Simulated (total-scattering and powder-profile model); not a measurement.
# Preferred orientation in the powder pattern of Li₇Ge₂

Li₇Ge₂ (space group Cmmm, No. 65), a = 9.114 Å, b = 13.072 Å and c = 4.458 Å (computed by DFT). The lines were simulated for Co Kα₁ and Kα₂ radiation, once for crystallites that point in all directions alike and once for a sample with a preferred orientation. Lines that stand closer than their width are drawn as one, and each pattern is scaled to its own strongest.

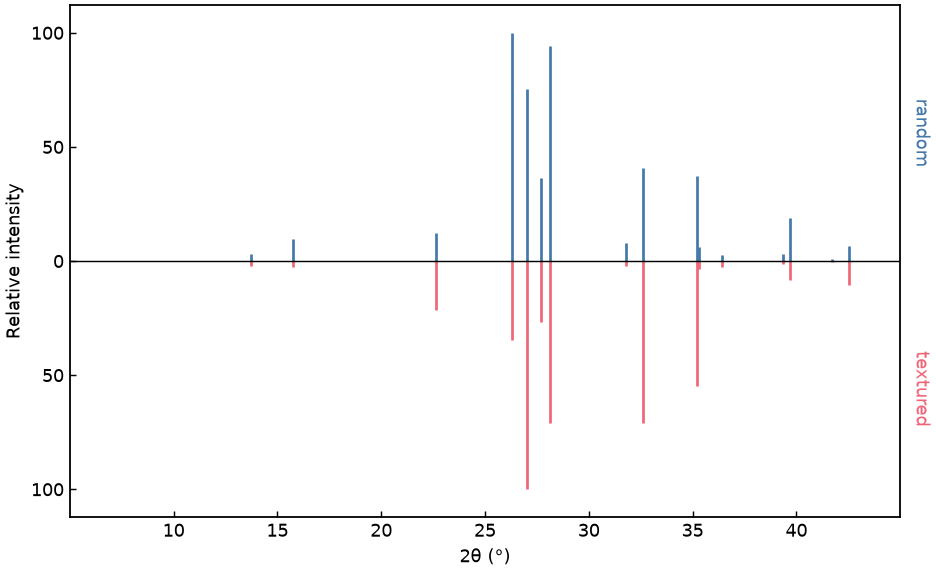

The clearest sign is the peak at 26.3°, (130): 100 % of the strongest in the random powder, 35 % in the textured one. The texture follows the March–Dollase function with parameter 1.5, over 1: crystallites lie mostly with (010) planes standing on the sample's surface, as needles do, and reflections of planes near to (010) lose. Positions don't change, so such a pattern still fits the lattice but not the intensities that the structure alone would give. The run says nothing on whether this crystal structure is the stable one.
